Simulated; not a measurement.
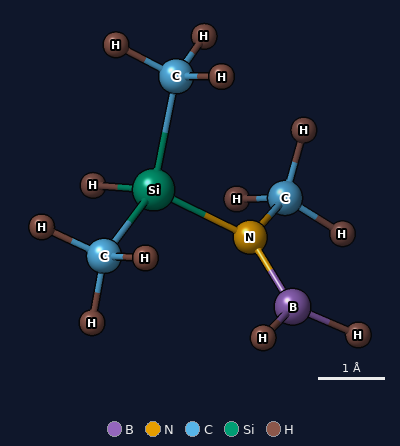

*The structure as given in the input (ball-and-stick view, seen at a tilt).*

## Run report: C3H12BNSi, molecular dynamics (part 1 of 2)

The run: molecular dynamics of C3H12BNSi, SMILES BN(C)[SiH](C)C. Method and program: RKS BLYP-d3bj/def2-SVP.

The geometry comes from this level: PBE0-D4/def2-TZVP.

### The input
```yaml
crystal:
  periodic: [false, false, false]
  atoms:
    - {symbol: B, position_ang: [-0.973092, -0.066783, 1.856600]}
    - {symbol: N, position_ang: [-0.031222, -0.504254, 0.928429]}
    - {symbol: C, position_ang: [1.103063, -1.323492, 1.339630]}
    - {symbol: Si, position_ang: [-0.092404, -0.114521, -0.790475]}
    - {symbol: C, position_ang: [1.343096, 0.994622, -1.235960]}
    - {symbol: C, position_ang: [-1.713080, 0.663763, -1.265919]}
    - {symbol: H, position_ang: [-1.892892, 0.611642, 1.499566]}
    - {symbol: H, position_ang: [-0.851079, -0.375532, 3.010587]}
    - {symbol: H, position_ang: [2.052586, -0.805417, 1.171459]}
    - {symbol: H, position_ang: [1.025992, -1.556084, 2.402007]}
    - {symbol: H, position_ang: [1.133039, -2.262768, 0.778170]}
    - {symbol: H, position_ang: [0.077093, -1.413324, -1.507865]}
    - {symbol: H, position_ang: [1.269084, 1.951683, -0.712762]}
    - {symbol: H, position_ang: [2.303045, 0.540824, -0.979444]}
    - {symbol: H, position_ang: [1.350269, 1.195831, -2.310638]}
    - {symbol: H, position_ang: [-1.847599, 1.638509, -0.793032]}
    - {symbol: H, position_ang: [-2.558466, 0.031798, -0.987976]}
    - {symbol: H, position_ang: [-1.735134, 0.805002, -2.350379]}
basis:
  gaussian: {orbitals: def2-SVP}
hamiltonian: {xc: {name: BLYP}, dispersion: d3bj}
md: {timestep: 0.5 fs, n_steps: 20, ensemble: nvt_langevin, temperature: 1000, initial_velocities: maxwell_boltzmann, friction: 0.01, seed: 277}
```

Hardware: 4 threads of Arm Neoverse V2, 23 GiB of memory available, shared host.

Launch command:
```bash
dft run in.yaml --threads 4 --pin off --events-out ev --progress --plain --max-ram 11315MiB
```

### Log
```
Functional definition: BLYP
  name "BLYP"
  cite "Becke, Phys. Rev. A 38, 3098 (1988) doi:10.1103/PhysRevA.38.3098"
  cite "Lee, Yang & Parr, Phys. Rev. B 37, 785 (1988) doi:10.1103/PhysRevB.37.785"
  parameter beta = 0.0042
  parameter a = 0.04918
  parameter b = 0.132
  parameter c = 0.2533
  parameter d = 0.349
  exchange = b88_x(beta = beta)
  correlation = lyp_c(a = a, b = b, c = c, d = d)
1692 factors; their error is unknown
mean field evaluation 1: about -13321.1081 eV, gradient 9.3e1 eV
mean field evaluation 2: about -13282.2975 eV, gradient 1.5e2 eV
mean field evaluation 4: about -13342.0700 eV, gradient 1.1e1 eV
mean field evaluation 8: about -13342.3422 eV, gradient 1.8e-1 eV
mean field evaluation 16: about -13342.2581 eV, gradient 2.1e-3 eV
mean field -13342.25809522 eV, -490.3189412918 hartree, gradient 5.2e-5 eV, S^2 0.000000; 0 other end points of the search recorded, 0 dependent functions left out
the calculation of the forces begins
reference -13342.25848791 eV, -490.3189557232 hartree; 28, 28 occupied and 120, 120 virtual orbitals, 1692 factors
md step     0: t =     0.00 fs  T =   944.4 K  F+E_penalty+E_count = -13343.15803782 eV  E_kin = 2.197420 eV  (30 SCF iters)
these checks for a lower state are left out or cut short: starts, cluster_reference, orbital_swaps, neighbouring_geometries, increment
1692 factors; their error is unknown
mean field -13342.22221884 eV, -490.3176228593 hartree, gradient 2.3e-5 eV, S^2 0.000000; 0 other end points of the search recorded, 0 dependent functions left out
[... from here on the field's lines of each further geometry are left out, up to the last ...]
md step     1: t =     0.50 fs  T =   896.4 K  F+E_penalty+E_count = -13343.12330679 eV  E_kin = 2.085521 eV  (31 SCF iters, 3 dispersion substeps)
md step     2: t =     1.00 fs  T =   850.1 K  F+E_penalty+E_count = -13343.05119824 eV  E_kin = 1.977889 eV  (31 SCF iters, 3 dispersion substeps)
md step     3: t =     1.50 fs  T =   779.5 K  F+E_penalty+E_count = -13342.95605740 eV  E_kin = 1.813669 eV  (31 SCF iters, 3 dispersion substeps)
md step     4: t =     2.00 fs  T =   735.5 K  F+E_penalty+E_count = -13342.85070554 eV  E_kin = 1.711385 eV  (31 SCF iters, 3 dispersion substeps)
md step     5: t =     2.50 fs  T =   696.3 K  F+E_penalty+E_count = -13342.74063219 eV  E_kin = 1.620138 eV  (31 SCF iters, 3 dispersion substeps)
md step     6: t =     3.00 fs  T =   723.1 K  F+E_penalty+E_count = -13342.63501712 eV  E_kin = 1.682512 eV  (31 SCF iters, 3 dispersion substeps)
md step     7: t =     3.50 fs  T =   651.6 K  F+E_penalty+E_count = -13342.54702976 eV  E_kin = 1.516172 eV  (31 SCF iters, 3 dispersion substeps)
md step     8: t =     4.00 fs  T =   607.6 K  F+E_penalty+E_count = -13342.48517268 eV  E_kin = 1.413777 eV  (31 SCF iters, 3 dispersion substeps)
md step     9: t =     4.50 fs  T =   575.2 K  F+E_penalty+E_count = -13342.44676430 eV  E_kin = 1.338236 eV  (31 SCF iters, 3 dispersion substeps)
md step    10: t =     5.00 fs  T =   574.6 K  F+E_penalty+E_count = -13342.42930204 eV  E_kin = 1.337000 eV  (31 SCF iters, 3 dispersion substeps)
md step    11: t =     5.50 fs  T =   572.8 K  F+E_penalty+E_count = -13342.42215445 eV  E_kin = 1.332774 eV  (31 SCF iters, 3 dispersion substeps)
md step    12: t =     6.00 fs  T =   605.2 K  F+E_penalty+E_count = -13342.41067680 eV  E_kin = 1.408159 eV  (31 SCF iters, 3 dispersion substeps)
md step    13: t =     6.50 fs  T =   598.4 K  F+E_penalty+E_count = -13342.38996381 eV  E_kin = 1.392220 eV  (31 SCF iters, 3 dispersion substeps)
md step    14: t =     7.00 fs  T =   601.3 K  F+E_penalty+E_count = -13342.35640540 eV  E_kin = 1.399100 eV  (31 SCF iters, 3 dispersion substeps)
md step    15: t =     7.50 fs  T =   588.6 K  F+E_penalty+E_count = -13342.30942101 eV  E_kin = 1.369419 eV  (31 SCF iters, 3 dispersion substeps)
md step    16: t =     8.00 fs  T =   564.7 K  F+E_penalty+E_count = -13342.25717698 eV  E_kin = 1.313830 eV  (31 SCF iters, 3 dispersion substeps)
md step    17: t =     8.50 fs  T =   534.1 K  F+E_penalty+E_count = -13342.20728837 eV  E_kin = 1.242786 eV  (31 SCF iters, 3 dispersion substeps)
md step    18: t =     9.00 fs  T =   520.4 K  F+E_penalty+E_count = -13342.17444939 eV  E_kin = 1.210773 eV  (31 SCF iters, 3 dispersion substeps)
md step    19: t =     9.50 fs  T =   493.4 K  F+E_penalty+E_count = -13342.16919848 eV  E_kin = 1.148079 eV  (30 SCF iters, 3 dispersion substeps)
the calculation of the forces begins
reference -13341.29489451 eV, -490.2835443188 hartree; 28, 28 occupied and 120, 120 virtual orbitals, 1692 factors
1692 factors; their error is unknown
mean field evaluation 192: about -13341.3801 eV, gradient 7.5e-2 eV
mean field -13341.29449650 eV, -490.2835296921 hartree, gradient 2.6e-5 eV, S^2 0.000000; 1 other end points of the search recorded, 0 dependent functions left out
the calculation of the forces begins
reference -13341.29489451 eV, -490.2835443188 hartree; 28, 28 occupied and 120, 120 virtual orbitals, 1692 factors
md step    20: t =    10.00 fs  T =   514.4 K  F+E_penalty+E_count = -13342.18563770 eV  E_kin = 1.196865 eV  (30 SCF iters, 3 dispersion substeps)
```

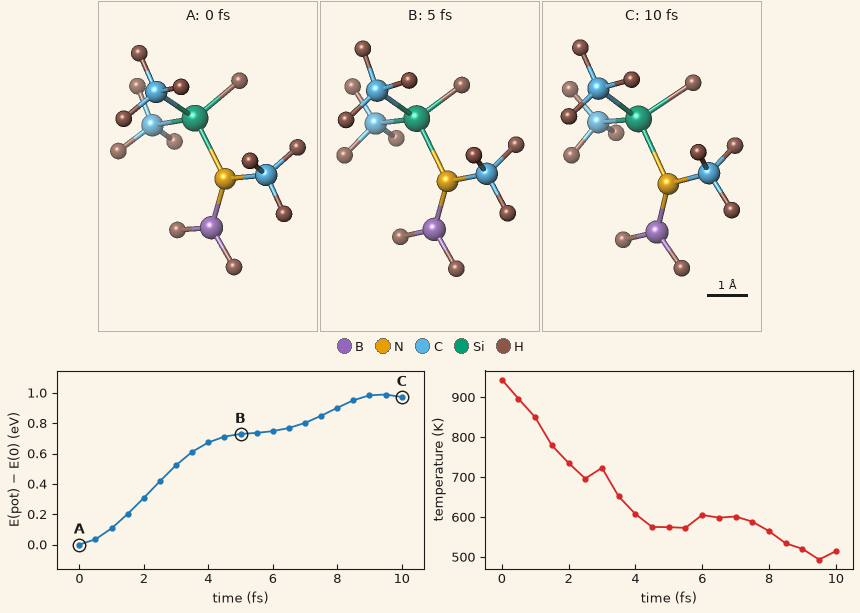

*Frames of the molecular dynamics (ball-and-stick, seen at a tilt) above the curves, on which the letters mark them.*

The trajectory kept here has 21 frames over 10 fs. The temperature starts at 944 K, ranges from 493 to 944 K and averages 561 K over the second half. The potential energy ends 0.972 eV above its first value. After an unweighted best fit of the last frame on the first, the root-mean-square displacement is 0.22 Å, and H12 has moved furthest (0.44 Å).

```
Total energy: -13342.18603571 eV, -490.3162931540 hartree
Atom 0 at    -0.984851    -0.108221     1.982370 Å, force     0.445416     0.241998     0.527634 eV/Å
Atom 1 at     0.001201    -0.466512     1.041345 Å, force    -1.130674     1.946995    -2.289863 eV/Å
Atom 2 at     1.121204    -1.339019     1.209852 Å, force     0.234878    -0.971305     1.331424 eV/Å
Atom 3 at    -0.111339    -0.090582    -0.775481 Å, force     0.514391    -2.066230    -0.352118 eV/Å
Atom 4 at     1.262038     1.004759    -1.397985 Å, force     0.307236     0.319173    -0.608877 eV/Å
Atom 5 at    -1.706140     0.641918    -1.245614 Å, force    -0.054951     1.214398    -0.344357 eV/Å
Atom 6 at    -2.016694     0.589912     1.790015 Å, force     0.874423    -0.614046    -0.167706 eV/Å
Atom 7 at    -0.648038    -0.473717     3.096053 Å, force    -0.512964     0.005080     0.250925 eV/Å
Atom 8 at     2.113737    -1.000740     0.862680 Å, force     0.076828     0.638058     0.179932 eV/Å
Atom 9 at     1.164907    -1.701519     2.260401 Å, force     0.268569     0.086668    -0.092129 eV/Å
Atom 10 at     0.904871    -2.177032     0.565751 Å, force     0.171061    -1.262394    -0.332731 eV/Å
Atom 11 at     0.304898    -1.575708    -1.363347 Å, force    -0.755739     1.519857     0.362448 eV/Å
Atom 12 at     1.400953     1.920478    -0.784024 Å, force     0.266279    -0.177493    -0.077401 eV/Å
Atom 13 at     2.058443     0.273423    -1.294944 Å, force     1.257117     0.057177     0.483162 eV/Å
Atom 14 at     1.359651     1.258269    -2.499853 Å, force    -0.737983    -0.088361     0.720732 eV/Å
Atom 15 at    -1.832209     1.465415    -0.548426 Å, force    -0.008283     0.744936     0.718035 eV/Å
Atom 16 at    -2.595924     0.087529    -1.106506 Å, force    -1.413012    -1.238374     0.029600 eV/Å
Atom 17 at    -1.729114     1.167887    -2.216092 Å, force     0.197407    -0.356138    -0.338709 eV/Å
Dipole moment:     0.186805     0.091261    -0.342908 e Å
```

### Trajectory as extended XYZ (Å, eV, eV/Å), 21 frames, from step=0 to step=20
```
18
Properties=species:S:1:pos:R:3:forces:R:3 step=0 time_fs=0.0 energy=-13343.15804 temperature=944.4
B    -0.9731   -0.0668    1.8566   -0.2301   0.1171   0.1734
N    -0.0312   -0.5043    0.9284   -0.0103  -0.0387   0.2368
C     1.1031   -1.3235    1.3396    0.0040  -0.0335   0.0649
Si   -0.0924   -0.1145   -0.7905   -0.0785  -0.0902  -0.5405
C     1.3431    0.9946   -1.2360   -0.0724  -0.0626   0.0327
C    -1.7131    0.6638   -1.2659    0.0951  -0.0359  -0.0009
H    -1.8929    0.6116    1.4996   -0.2805   0.2004  -0.0709
H    -0.8511   -0.3755    3.0106    0.0221  -0.0811   0.3575
H     2.0526   -0.8054    1.1715    0.4979   0.2210  -0.0827
H     1.0260   -1.5561    2.4020    0.0090  -0.1371   0.5142
H     1.1330   -2.2628    0.7782    0.0632  -0.4713  -0.2670
H     0.0771   -1.4133   -1.5079    0.0291  -0.1924  -0.1128
H     1.2691    1.9517   -0.7128   -0.0304   0.4703   0.2564
H     2.3030    0.5408   -0.9794    0.4801  -0.2133   0.1234
H     1.3503    1.1958   -2.3106    0.0093   0.1027  -0.5266
H    -1.8476    1.6385   -0.7930   -0.0685   0.4725   0.2288
H    -2.5585    0.0318   -0.9880   -0.4186  -0.3027   0.1361
H    -1.7351    0.8050   -2.3504   -0.0208   0.0748  -0.5229
18
Properties=species:S:1:pos:R:3:forces:R:3 step=1 time_fs=0.5 energy=-13343.12331 temperature=896.4
B    -0.9734   -0.0701    1.8615   -0.0225   0.0807   0.1533
N    -0.0275   -0.5053    0.9343   -0.2405   0.2885   0.0507
C     1.1055   -1.3207    1.3317   -0.0505  -0.3150  -0.0781
Si   -0.0934   -0.1134   -0.7893   -0.0983   0.2256  -0.2790
C     1.3374    0.9970   -1.2436    0.2031  -0.4632   0.2885
C    -1.7106    0.6625   -1.2645   -0.4241  -0.4799  -0.0276
H    -1.8919    0.6098    1.5236   -0.3803   0.2527  -0.1722
H    -0.8392   -0.3709    3.0111    0.0249  -0.1399   0.4796
H     2.0592   -0.8138    1.1521    0.4782   0.2000  -0.0620
H     1.0233   -1.5663    2.3874    0.0861  -0.1414   0.6436
H     1.1013   -2.2593    0.7611    0.1909  -0.3994  -0.1896
H     0.0874   -1.3916   -1.4847    0.0659  -0.6259  -0.3604
H     1.2680    1.9439   -0.7119    0.0463   0.6151   0.3095
H     2.2970    0.5143   -1.0047    0.2669  -0.0413   0.1773
H     1.3607    1.1895   -2.3104   -0.0877   0.2173  -0.8315
H    -1.8478    1.6213   -0.7762   -0.0838   0.7134   0.3365
H    -2.5751    0.0270   -0.9859    0.0287  -0.0259  -0.0319
H    -1.7405    0.8258   -2.3490   -0.0032   0.0385  -0.4067
18
Properties=species:S:1:pos:R:3:forces:R:3 step=2 time_fs=1.0 energy=-13343.05120 temperature=850.1
B    -0.9738   -0.0737    1.8664    0.1489   0.0606   0.1419
N    -0.0240   -0.5064    0.9401   -0.4570   0.6030  -0.1331
C     1.1078   -1.3184    1.3236   -0.0769  -0.6559  -0.2204
Si   -0.0944   -0.1124   -0.7884   -0.1199   0.5648  -0.0113
C     1.3319    0.9993   -1.2511    0.4714  -0.8212   0.4971
C    -1.7080    0.6611   -1.2634   -0.9406  -0.7441   0.0166
H    -1.8920    0.6081    1.5462   -0.4537   0.2872  -0.2579
H    -0.8290   -0.3666    3.0127    0.0305  -0.1933   0.5802
H     2.0665   -0.8216    1.1328    0.4177   0.1585  -0.0401
H     1.0217   -1.5756    2.3748    0.1615  -0.1442   0.7082
H     1.0702   -2.2584    0.7425    0.3261  -0.2427  -0.0531
H     0.0984   -1.3711   -1.4629    0.1115  -1.0813  -0.6119
H     1.2653    1.9377   -0.7109    0.1308   0.7124   0.3404
H     2.2921    0.4884   -1.0299    0.0407   0.1496   0.2387
H     1.3714    1.1835   -2.3119   -0.1776   0.3191  -1.0732
H    -1.8486    1.6081   -0.7571   -0.0794   0.7907   0.3642
H    -2.5923    0.0220   -0.9845    0.4497   0.2266  -0.1796
H    -1.7460    0.8457   -2.3470    0.0163   0.0100  -0.3067
18
Properties=species:S:1:pos:R:3:forces:R:3 step=3 time_fs=1.5 energy=-13342.95606 temperature=779.5
B    -0.9738   -0.0769    1.8713    0.2384   0.0750   0.1860
N    -0.0212   -0.5071    0.9463   -0.6288   0.8847  -0.3359
C     1.1099   -1.3167    1.3153   -0.1176  -1.0343  -0.2876
Si   -0.0953   -0.1116   -0.7878   -0.1476   0.9150   0.2512
C     1.3271    1.0014   -1.2585    0.7125  -1.0817   0.6704
C    -1.7053    0.6594   -1.2627   -1.4208  -0.7963   0.1285
H    -1.8943    0.6082    1.5673   -0.4610   0.2759  -0.3136
H    -0.8189   -0.3633    3.0168    0.0289  -0.2265   0.6154
H     2.0734   -0.8301    1.1145    0.3605   0.1294  -0.0269
H     1.0223   -1.5847    2.3651    0.2303  -0.1344   0.6716
H     1.0414   -2.2587    0.7228    0.4603  -0.0535   0.1118
H     0.1074   -1.3530   -1.4436    0.1678  -1.5312  -0.8510
H     1.2630    1.9345   -0.7092    0.2201   0.7098   0.3192
H     2.2873    0.4624   -1.0553   -0.1714   0.3463   0.3124
H     1.3837    1.1782   -2.3154   -0.2641   0.4060  -1.2381
H    -1.8498    1.5992   -0.7366   -0.0547   0.6939   0.3026
H    -2.6081    0.0165   -0.9852    0.8072   0.4368  -0.2932
H    -1.7515    0.8653   -2.3445    0.0399  -0.0148  -0.2228
18
Properties=species:S:1:pos:R:3:forces:R:3 step=4 time_fs=2.0 energy=-13342.85071 temperature=735.5
B    -0.9734   -0.0794    1.8764    0.2867   0.0962   0.2935
N    -0.0188   -0.5074    0.9524   -0.7688   1.1363  -0.5419
C     1.1116   -1.3150    1.3069   -0.1236  -1.4514  -0.2490
Si   -0.0962   -0.1109   -0.7873   -0.1692   1.2496   0.4810
C     1.3228    1.0037   -1.2662    0.9255  -1.2999   0.7376
C    -1.7025    0.6575   -1.2617   -1.8524  -0.6752   0.2384
H    -1.8979    0.6089    1.5875   -0.4324   0.2414  -0.3510
H    -0.8077   -0.3609    3.0236    0.0162  -0.2375   0.5790
H     2.0811   -0.8386    1.0964    0.2672   0.0970  -0.0100
H     1.0245   -1.5926    2.3601    0.2971  -0.0993   0.4908
H     1.0159   -2.2603    0.7019    0.5865   0.1701   0.3091
H     0.1151   -1.3382   -1.4268    0.2260  -1.9360  -1.0589
H     1.2633    1.9327   -0.7074    0.3004   0.6721   0.2762
H     2.2813    0.4356   -1.0781   -0.3619   0.5451   0.3759
H     1.3961    1.1733   -2.3227   -0.3403   0.4654  -1.2637
H    -1.8520    1.5946   -0.7170   -0.0133   0.4811   0.1853
H    -2.6216    0.0111   -0.9878    1.0856   0.5978  -0.3702
H    -1.7573    0.8855   -2.3420    0.0707  -0.0528  -0.1220
18
Properties=species:S:1:pos:R:3:forces:R:3 step=5 time_fs=2.5 energy=-13342.74063 temperature=696.3
B    -0.9730   -0.0818    1.8817    0.3422   0.0955   0.4371
N    -0.0167   -0.5072    0.9583   -0.8856   1.3590  -0.7321
C     1.1128   -1.3132    1.2991   -0.0788  -1.8481  -0.2281
Si   -0.0972   -0.1101   -0.7868   -0.1783   1.4946   0.6521
C     1.3185    1.0059   -1.2743    1.1177  -1.4565   0.7379
C    -1.7000    0.6552   -1.2603   -2.2139  -0.4659   0.3061
H    -1.9029    0.6071    1.6080   -0.4091   0.2159  -0.3872
H    -0.7952   -0.3598    3.0318   -0.0039  -0.2354   0.5047
H     2.0901   -0.8479    1.0777    0.1281   0.0608   0.0249
H     1.0269   -1.5994    2.3565    0.3595  -0.0630   0.2918
H     0.9942   -2.2626    0.6803    0.6965   0.3993   0.5207
H     0.1234   -1.3285   -1.4121    0.2718  -2.2368  -1.2091
H     1.2652    1.9319   -0.7052    0.3713   0.5931   0.2030
H     2.2743    0.4096   -1.0996   -0.5257   0.7336   0.4356
H     1.4078    1.1681   -2.3326   -0.4131   0.5095  -1.1925
H    -1.8552    1.5913   -0.6984    0.0377   0.2512   0.0568
H    -2.6328    0.0082   -0.9918    1.2797   0.6943  -0.4151
H    -1.7622    0.9059   -2.3390    0.1037  -0.1011  -0.0065
18
Properties=species:S:1:pos:R:3:forces:R:3 step=6 time_fs=3.0 energy=-13342.63502 temperature=723.1
B    -0.9727   -0.0842    1.8871    0.3782   0.0951   0.5987
N    -0.0146   -0.5067    0.9644   -0.9910   1.5688  -0.9221
C     1.1138   -1.3119    1.2913    0.0014  -2.1749  -0.1890
Si   -0.0982   -0.1089   -0.7863   -0.1761   1.5990   0.7657
C     1.3134    1.0074   -1.2822    1.2779  -1.4545   0.7255
C    -1.6978    0.6528   -1.2584   -2.5242  -0.2267   0.3287
H    -1.9103    0.6041    1.6274   -0.3542   0.1721  -0.4081
H    -0.7818   -0.3610    3.0411   -0.0357  -0.2188   0.3981
H     2.1001   -0.8582    1.0581   -0.0442   0.0232   0.0779
H     1.0288   -1.6060    2.3539    0.4229  -0.0272   0.0762
H     0.9749   -2.2630    0.6579    0.7921   0.5749   0.7128
H     0.1328   -1.3245   -1.3987    0.2961  -2.3991  -1.2864
H     1.2674    1.9347   -0.7028    0.4349   0.4068   0.0660
H     2.2656    0.3862   -1.1213   -0.6334   0.8863   0.5084
H     1.4191    1.1628   -2.3437   -0.4911   0.5442  -1.0674
H    -1.8591    1.5877   -0.6795    0.0915   0.0379  -0.0708
H    -2.6423    0.0069   -0.9975    1.4173   0.7464  -0.4368
H    -1.7660    0.9260   -2.3359    0.1377  -0.1533   0.1225
```

Timing: the run behind this (18 atoms in its input) took 38 s of wall time on 4 threads of Arm Neoverse V2. The machine was shared with other jobs. The program was a development build.
